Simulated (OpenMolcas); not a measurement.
## Multiconfigurational calculation, with input and output: Se

Se. Computed at this level: state-averaged SS-CASPT2, IPEA shift 0, imaginary shift 0.1 hartree, closed shells 3s 3p 3d 4s correlated, active space 4 electrons in the shell 4p, basis ANO-R1, X2C scalar Hamiltonian, spin-orbit coupling by RASSI with atomic mean-field integrals (OpenMolcas).

### Input file
```
&GATEWAY
Coord
1

Se 0.0 0.0 0.0
Basis=ANO-R1
Group=XYZ
NoMove
AngMom=0.0 0.0 0.0
AMFI
&SEWARD
&RASSCF
FileOrb=start.orb
Symmetry=1
Spin=3
nActEl=4 0 0
Inactive=9 6
Ras2=0 3
CIRoot=3 3 1
SDav=3
CIMx=300
Iter=120 100
PrWF=0.3
OrbListing=Nothing
MaxOrb=0
Atom
>>> COPY $Project.JobIph JOB001
&RASSCF
FileOrb=start.orb
Symmetry=1
Spin=1
nActEl=4 0 0
Inactive=9 6
Ras2=0 3
CIRoot=6 6 1
SDav=6
CIMx=300
Iter=120 100
PrWF=0.3
OrbListing=Nothing
MaxOrb=0
Atom
>>> COPY $Project.JobIph JOB002
&RASSI
NrOfJobIphs=2 3 6
1 2 3
1 2 3 4 5 6
IphNames
JOB001
JOB002
EJob
SpinOrbit
DIPRint=1.0
SOCoupling=1000.0
Subsets=2
MEES
Property=10
'ANGMOM' 1 'ANGMOM' 2 'ANGMOM' 3 'MLTPL  1' 1 'MLTPL  1' 2 'MLTPL  1' 3
'AMFI' 1 'AMFI' 2 'AMFI' 3 'MLTPL  2' 6
SOProperty=3
'ANGMOM' 1 'ANGMOM' 2 'ANGMOM' 3
>>> COPY JOB001 $Project.JobIph
&CASPT2
Multistate=3 1 2 3
Frozen=2 3
IPEA=0.0
Imaginary=0.1
MaxIter=60
WThr=0.0 0.3 0.05
PrWF=0.5
NoMix
>>> COPY JOB002 $Project.JobIph
&CASPT2
Multistate=6 1 2 3 4 5 6
Frozen=2 3
IPEA=0.0
Imaginary=0.1
MaxIter=60
WThr=0.0 0.3 0.05
PrWF=0.5
NoMix
```

The file start.orb holds starting orbitals from an earlier step. A driver script formed the levels outside the program, from RASSI's spin-orbit matrix and the CASPT2 energies (for multi-state variants, the effective Hamiltonian), averaged over the components of each term or state. The log and the time are those of the CASPT2 step.

### Log (extracts)
```
--- CASPT2 ---
Orbital specifications:
      -----------------------

      Symmetry species                           1   2
                                                ag  au
      Frozen orbitals                            2   3
      Inactive orbitals                          7   3
      Active orbitals                            0   3
      Secondary orbitals                        11  10
      Deleted orbitals                           0   0
      Number of basis functions                 20  19
Type of calculation                        MS-CASPT2
      Fock operator                              state-specific
      IPEA shift                                 0.00
      Real shift                                 0.00
      Imaginary shift                            0.10
      The input orbitals will be transformed to quasi-canonical
Reference energy:       -2428.1356545455
      E2 (Non-variational):      -0.5117903972
      Shift correction:          -0.0002746570
      E2 (Variational):          -0.5120650542
      Total energy:           -2428.6477195998
      Residual norm:              0.0000001886
      Reference weight:           0.93170
      Contributions to the CASPT2 correlation energy
      Active & Virtual Only:         -0.0390836133
      One Inactive Excited:          -0.0708129667
      Two Inactive Excited:          -0.4018938172
Reference energy:       -2428.1356545455
      E2 (Non-variational):      -0.5117903972
      Shift correction:          -0.0002746570
      E2 (Variational):          -0.5120650542
      Total energy:           -2428.6477195998
      Residual norm:              0.0000001886
      Reference weight:           0.93170
      Contributions to the CASPT2 correlation energy
      Active & Virtual Only:         -0.0390836133
      One Inactive Excited:          -0.0708129667
      Two Inactive Excited:          -0.4018938172
::    CASPT2 Root  1     Total energy:  -2428.64771960
::    CASPT2 Root  2     Total energy:  -2428.64771960
::    CASPT2 Root  3     Total energy:  -2428.64771960
::    MS-CASPT2 Root  1     Total energy:  -2428.64771960
::    MS-CASPT2 Root  2     Total energy:  -2428.64771960
::    MS-CASPT2 Root  3     Total energy:  -2428.64771960
--- CASPT2 ---
Orbital specifications:
      -----------------------

      Symmetry species                           1   2
                                                ag  au
      Frozen orbitals                            2   3
      Inactive orbitals                          7   3
      Active orbitals                            0   3
      Secondary orbitals                        11  10
      Deleted orbitals                           0   0
      Number of basis functions                 20  19
Type of calculation                        MS-CASPT2
      Fock operator                              state-specific
      IPEA shift                                 0.00
      Real shift                                 0.00
      Imaginary shift                            0.10
      The input orbitals will be transformed to quasi-canonical
Reference energy:       -2428.0860547068
      E2 (Non-variational):      -0.5149581064
      Shift correction:          -0.0002839926
      E2 (Variational):          -0.5152420989
      Total energy:           -2428.6012968057
      Residual norm:              0.0000001022
      Reference weight:           0.93017
      Contributions to the CASPT2 correlation energy
      Active & Virtual Only:         -0.0400063436
      One Inactive Excited:          -0.0725092207
      Two Inactive Excited:          -0.4024425420
Reference energy:       -2428.0860547068
      E2 (Non-variational):      -0.5149585132
      Shift correction:          -0.0002840031
      E2 (Variational):          -0.5152425163
      Total energy:           -2428.6012972230
      Residual norm:              0.0000001007
      Reference weight:           0.93017
      Contributions to the CASPT2 correlation energy
      Active & Virtual Only:         -0.0400062639
      One Inactive Excited:          -0.0725097296
      Two Inactive Excited:          -0.4024425197
::    CASPT2 Root  1     Total energy:  -2428.60129681
::    CASPT2 Root  2     Total energy:  -2428.60129722
::    CASPT2 Root  3     Total energy:  -2428.60129078
::    CASPT2 Root  4     Total energy:  -2428.60127134
::    CASPT2 Root  5     Total energy:  -2428.60126451
::    CASPT2 Root  6     Total energy:  -2428.54088655
::    MS-CASPT2 Root  1     Total energy:  -2428.60138760
::    MS-CASPT2 Root  2     Total energy:  -2428.60130763
::    MS-CASPT2 Root  3     Total energy:  -2428.60129805
::    MS-CASPT2 Root  4     Total energy:  -2428.60127524
::    MS-CASPT2 Root  5     Total energy:  -2428.60117353
::    MS-CASPT2 Root  6     Total energy:  -2428.54086515
```

### Spin-orbit levels, grouped by J and assigned

```csv
Configuration,Level,E (eV),LS purity (%),Landé g
4p⁴,³P₂,0,99,1.496
4p⁴,³P₁,0.2169,100,1.501
4p⁴,³P₀,0.2885,99,–
4p⁴,¹D₂,1.394,99,1.005
4p⁴,¹S₀,3.052,99,–
```

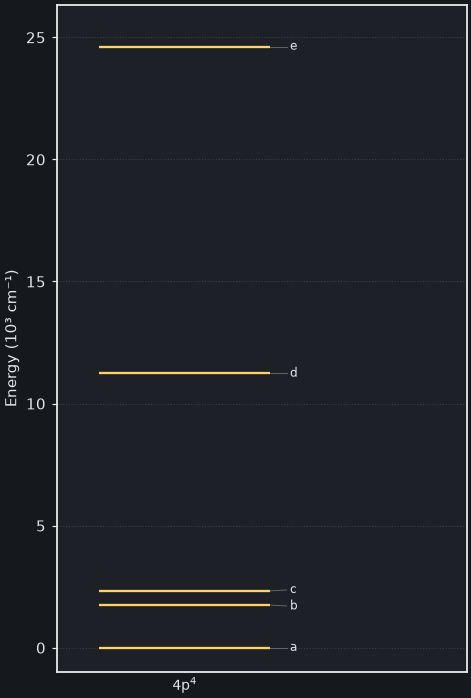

Figure 1. The lowest computed levels of neutral selenium, 5 of them lettered. a: 4p⁴ ³P₂ at 0; b: 4p⁴ ³P₁ at 1,750 cm⁻¹; c: 4p⁴ ³P₀ at 2,330 cm⁻¹; d: 4p⁴ ¹D₂ at 11,200 cm⁻¹; e: 4p⁴ ¹S₀ at 24,600 cm⁻¹.

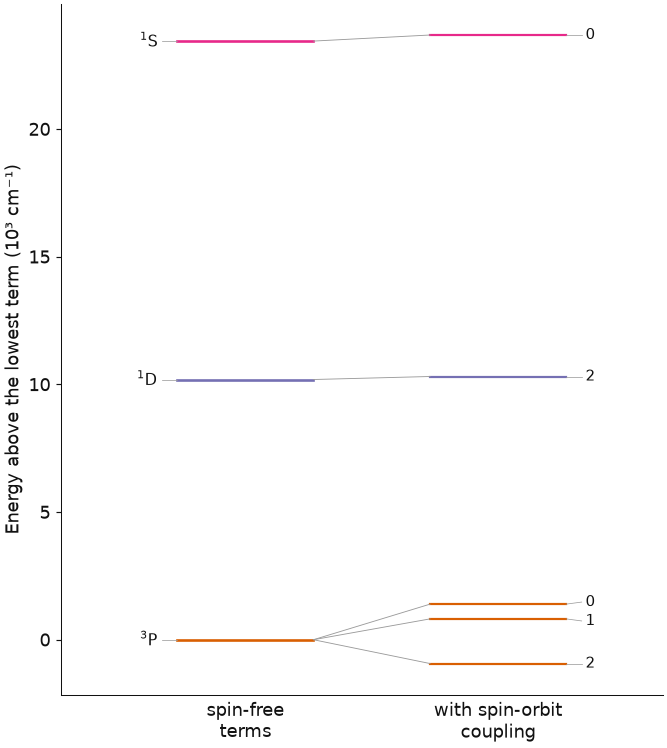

Figure 2. Terms of the Se atom without and with spin-orbit coupling; numbers at the right are J. ³P (at 0) splits over 2,330 cm⁻¹ into J = 2, 1, 0 from the bottom up (inverted); ¹D (at 10,200 cm⁻¹) gives the one level J = 2; ¹S (at 23,400 cm⁻¹) gives the one level J = 0. The ground level lies 934 cm⁻¹ below the lowest term.

### Results in brief

```
                                 quantity                                  value
                                  outcome                              converged
                             lowest level                                4p⁴ ³P₂
                      first excited level  4p⁴ ³P₁, 1,749 cm⁻¹ (measured: 1,989)
      energy of the lowest spin-free term                    −2428.64772 hartree
    energy of the lowest spin-orbit level                    −2428.65197 hartree
                CASPT2 correlation energy                        −0.5121 hartree
largest spread among components of a term                               7.2 cm⁻¹
                  lowest reference weight                                  0.920
                                 hardware              1 CPU thread, shared host
                                wall time                                 0.73 s
```

### Notes

The run is of multi-state type; this report uses its single-state energies. Limits: closed s shell leaves the highest p terms too high; only configurations of the active space are included.
